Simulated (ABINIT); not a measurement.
# Beyond one shot: K2S (Fm-3m), part 3 of 3

Wanted: G0W0 and self-consistent gaps of K2S (Fm-3m), with the cost of the cycles.

ABINIT 10.8.3; PBE and many-body steps on it, plane waves. Known limits of the many-body steps: not at the basis limit; coarse k mesh.

So far. Step 11 (QSGW, cycle 3): Against the cycle before, the gap moves by −0.035 eV.

**13. Screening, 2×2×2 mesh, 53 bands, screening to 87.1 eV**

This step: RPA screening on PBE from quasiparticle energies and orbitals, plane waves, norm-conserving pseudopotentials.

run.abi

```
acell 3*1.0 Angstrom
rprim 
  -0.000000000000 3.695500000000 3.695500000000
  3.695500000000 -0.000000000000 3.695500000000
  3.695500000000 3.695500000000 -0.000000000000
ntypat 2
znucl 19 16
natom 3
typat 1 1 2
xred 
  0.250000000000 0.250000000000 0.250000000000
  0.750000000000 0.750000000000 0.750000000000
  0.000000000000 0.000000000000 0.000000000000
pp_dirpath "pseudos"
pseudos "K.upf, S.upf"
ecut 33
ngkpt 2 2 2
nshiftk 1
shiftk 0 0 0
kptopt 1
chksymbreak 0
istwfk *1
occopt 1
irdwfk 1
optdriver 3
nband 53
ecuteps 3.2
inclvkb 2
awtr 1
symchi 1
irdqps 1
gwcalctyp 28
nqptdm 2
qptdm 
  0.5000000000 0.0000000000 0.0000000000
  0.5000000000 0.5000000000 0.0000000000
indata_prefix "in"
outdata_prefix "out"
tmpdata_prefix "tmp"
```

mrgscr.stdin

```
2
merged
q0_SCR
out_SCR
1
```

Launch:

```sh
$ OMP_NUM_THREADS=1 mpirun -n 4 abinit run.abi > log; mrgscr < mrgscr.stdin
```

Numbers of over 12 decimals in the logs are rounded to 6 here.

What it wrote:

```text
.Version 10.8.3 of ABINIT. v10.8.2 released Aug 2026.

 Symmetries : space group Fm -3 m (#225); Bravais cF (face-center cubic)
[... echo of the input left out ...]
== DATASET  1 ==================================================================
-   mpi_nproc: 4, omp_nthreads: 1 (-1 if OMP is not activated)

--- !DatasetInfo
iteration_state: {dtset: 1, }
dimensions: {natom: 3, nkpt: 3, mband: 53, nsppol: 1, nspinor: 1, nspden: 1, mpw: 6218, }
cutoff_energies: {ecut:  33.0, pawecutdg:  -1.0, }
[...]
q-point number  2        q = ( 0.500000, 0.500000, 0.000000) [r.l.u.]
--------------------------------------------------------------------------------
[... chi0 elements left out ...]
  Average fulfillment of the sum rule on Im[epsilon] for q-point    3 :     61.40  [%]

== END DATASET(S) ==============================================================
================================================================================

 -outvars: echo values of variables after computation  --------
           etotal      0.0000000000E+00
            nband          53
             nkpt           3
          spgroup         225
 [... the other variables as echoed above ...]

 Calculation completed.
```

It took 4.9 s on 4 MPI ranks of Arm Neoverse N1, shared host; peak memory 0.33 GiB.

This step gave:

```
plasma frequency                    : 18.11 eV
plane waves in the screening matrix : 169
```

This screening reads the quasiparticle levels of the cycle before.

**14. QSGW, cycle 4**

This step: QSGW on PBE, plane waves, norm-conserving pseudopotentials.

run.abi, as its differences from that of step 13:

```diff
@@ -24,14 +24,20 @@
 irdwfk 1
-optdriver 3
+optdriver 4
 nband 53
-ecuteps 3.2
-inclvkb 2
-awtr 1
-symchi 1
-irdqps 1
 gwcalctyp 28
-nqptdm 2
-qptdm 
+ecutsigx 33
+symsigma 0
+nkptgw 3
+kptgw 
+  0.0000000000 0.0000000000 0.0000000000
   0.5000000000 0.0000000000 0.0000000000
   0.5000000000 0.5000000000 0.0000000000
+bdgw 
+  10 18
+  10 18
+  10 18
+ecuteps 3.2
+irdscr 1
+ppmodel 1
+irdqps 1
 indata_prefix "in"
```

Launch:

```sh
$ OMP_NUM_THREADS=1 mpirun -n 4 abinit run.abi > log
```

What it wrote:

```text
.Version 10.8.3 of ABINIT. v10.8.2 released Aug 2026.

 Symmetries : space group Fm -3 m (#225); Bravais cF (face-center cubic)
[... echo of the input left out ...]
== DATASET  1 ==================================================================
-   mpi_nproc: 4, omp_nthreads: 1 (-1 if OMP is not activated)

--- !DatasetInfo
iteration_state: {dtset: 1, }
dimensions: {natom: 3, nkpt: 3, mband: 53, nsppol: 1, nspinor: 1, nspden: 1, mpw: 6218, }
cutoff_energies: {ecut:  33.0, pawecutdg:  -1.0, }
[...]
Convergence of QP corrections
 >>>>> For spin  1 <<<<<
.  kptgw no:  1; Maximum DeltaE = (   0.000   0.000) for band index:  3
.  kptgw no:  2; Maximum DeltaE = (  -0.027  -0.000) for band index:  2
.  kptgw no:  3; Maximum DeltaE = (  -0.009   0.000) for band index:  6

== END DATASET(S) ==============================================================
================================================================================

 -outvars: echo values of variables after computation  --------
           etotal      0.0000000000E+00
            nband          53
             nkpt           3
          spgroup         225
 [... the other variables as echoed above ...]

 Calculation completed.
```

Elapsed: 13 s, on 4 MPI ranks; peak memory 1 GiB.

This step gave:

```yaml
quasiparticle_gap_on_the_points_computed: 4.289 eV
gap_of_the_density_functional_on_the_mesh: 2.395 eV
k_of_the_valence_top: 0.5, 0.5, 0
k_of_the_conduction_bottom: 0, 0, 0
least_direct_quasiparticle_gap_on_the_computed_points: 4.474 eV
```

Against the cycle before, the gap moves by +0.016 eV.

**15. Side by side**

Times are wall times on 4 MPI ranks of Arm Neoverse N1, shared host, good to a factor of about two. A run's time includes the screening step that it read.

```
          run   mesh  bands  screening cutoff (eV)  DFT gap (eV)  gap on the mesh (eV)  direct (eV)  ε∞ used  time
         G0W0  2×2×2     53                   87.1         2.395                 3.625        3.824     3.50  13 s
QSGW, cycle 1  2×2×2     53                   87.1         2.395                 3.910        4.096     3.50  21 s
QSGW, cycle 2  2×2×2     53                   87.1         2.395                 4.308        4.494     2.93  24 s
QSGW, cycle 3  2×2×2     53                   87.1         2.395                 4.273        4.457     2.83  24 s
QSGW, cycle 4  2×2×2     53                   87.1         2.395                 4.289        4.474     2.84  24 s
```

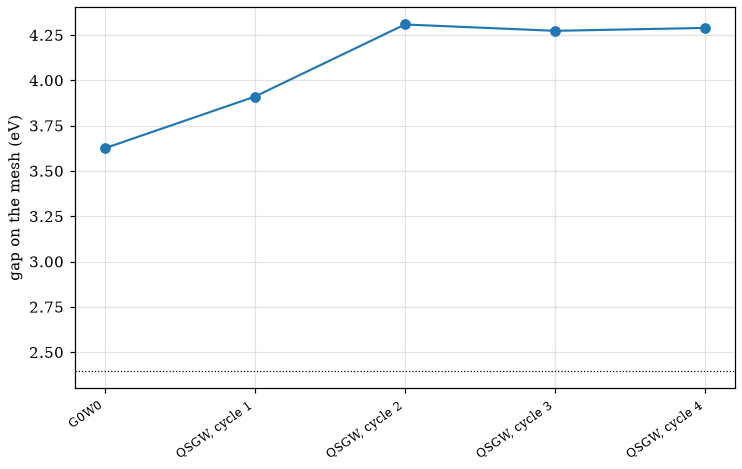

The gap through the cycles; the dotted line is the starting gap.

**16. Results**

* G0W0: 3.625 eV
* QSGW, cycle 1: 3.910 eV
* QSGW, cycle 2: 4.308 eV
* QSGW, cycle 3: 4.273 eV
* QSGW, cycle 4: 4.289 eV
* known limits: not at the basis limit; coarse k mesh

What this shows: Only the bands that the input lists are updated; the others, empty or deep, keep the functional's energies or take a rigid shift. QSGW ends at 4.29 eV, +0.66 eV from G0W0, after 4 cycles that took 86 s beside the first screening; the last moved the gap by 0.016 eV. Bands and cutoff are finite, so the gap is not at the basis limit. The miss can reach some tenths of an eV and take either sign; the mesh is an error of its own. In the G0W0 runs levels were corrected at 2 k points alone, so a gap called «on the mesh» is the least over those, and an edge elsewhere would be missed. The 2×2×2 mesh is coarse for this cell, which bears on the long-range parts of exchange and screening. In the updated screening the q = 0 part is built from Kohn-Sham bands under a rigid shift, the other q from the quasiparticle levels.

[Paths, hosts, dates, memory and timing lines, banners, echoed tables and standing remarks are left out of the program output.]

[Logs are printed without paths, hosts, clocks, repeated set-up lines and the standing remarks that a program may print on its own settings, such as how far it seeks lower states.]

[Runs of the session that timed out or met a known fault of the program may be left out.]

[Hosts, paths, dates, database ids (printed as entryN), source tags and the programs' standing remarks are cut or masked in the printed files.]

[G0W0 gaps are taken among the corrected bands and points alone; a level outside them can change the order at an edge.]

[Where the unnamed code stands beside ABINIT at settings called matched, ABINIT's density can come from a denser mesh and the files from another edition; pairs whose starting gaps differed by over 0.03 eV were left out, so agreement reads better than it is.]
